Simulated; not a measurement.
# Reflectivity of GeSe

GeSe in the orthorhombic space group Pnma; a = 10.790 Å, b = 3.820 Å and c = 4.380 Å. The response was computed with LDA, from independent transitions between the bands, on a mesh of 4 × 8 × 6 k-points with the bands interpolated in between, with Gaussian lines of 0.17 eV full width. The curve follows from the dielectric function for the field along the crystal's 4.38 Å period.

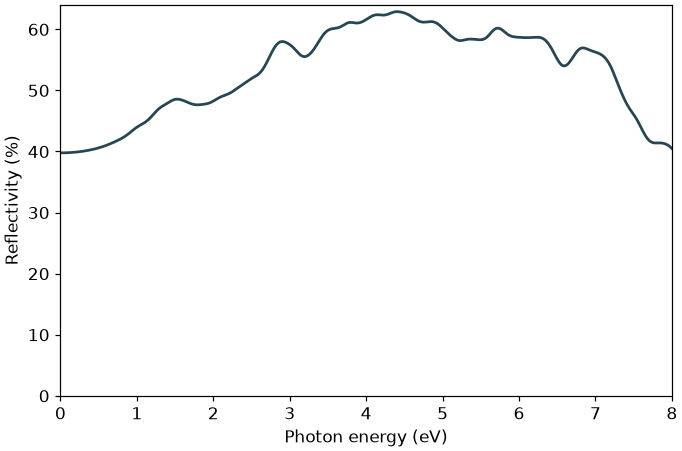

At normal incidence a surface in air reflects 39.8 % of light far below the gap, as long as the ions hold still.

Local fields are left out. The gap of LDA is as a rule too small: direct transitions that show just above it here may need more energy in the real crystal.

The run (SCF, optical response and bands, LDA, GeSe, 8 atoms, k-mesh 2×6×5, cutoff 420 eV, dense mesh 4×8×6) took 2.4 min on 4 threads of Intel Xeon Platinum 8259CL at 2.50GHz (Skylake/Cascade Lake), shared host.
